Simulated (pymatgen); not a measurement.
# Fe₃C seen with X-rays and with neutrons

Fe₃C in the tetragonal space group I4̄2m, with a = 8.407 Å and c = 4.224 Å (computed by DFT). The two patterns below are simulations from the same structure, for Co Kα₁ radiation (1.7890 Å) and neutrons of 1 Å (without magnetic scattering). The axis d doesn’t depend on the wavelength, so lines of the same planes stand at the same place.

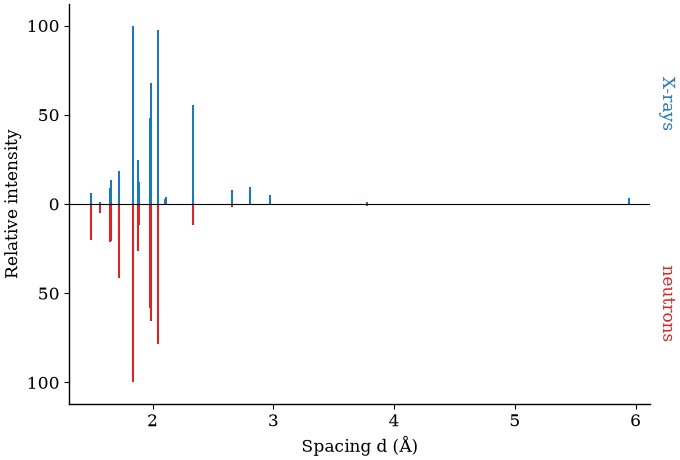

(411), at d = 1.836 Å, is the strongest line with both in the range shown. (301) goes from 55 % with X-rays to 12 % with neutrons. X-rays scatter from electrons, so Fe with 26 of them outweighs C with 6, and the atoms' scattering falls off towards small d. Neutrons scatter from nuclei, without such a fall-off, and with scattering lengths that have nothing to do with the number of electrons: 9.4 fm for Fe and 6.6 fm for C. The X-ray pattern was computed with B factors of 0.5 to 0.7 Å², the neutron pattern with the atoms at rest. Both patterns are scaled to their strongest line in the range shown; lines under about 0.5 % are missing. The run says nothing on whether this crystal structure is the stable one.

Measured cost of the runs behind these results (pymatgen, Fe3C), all on 1 thread of Arm Neoverse V2, shared host:

| run | wall time |
| --- | --- |
| X-ray powder pattern | 1.2 s |
| neutron powder pattern | 1.2 s |
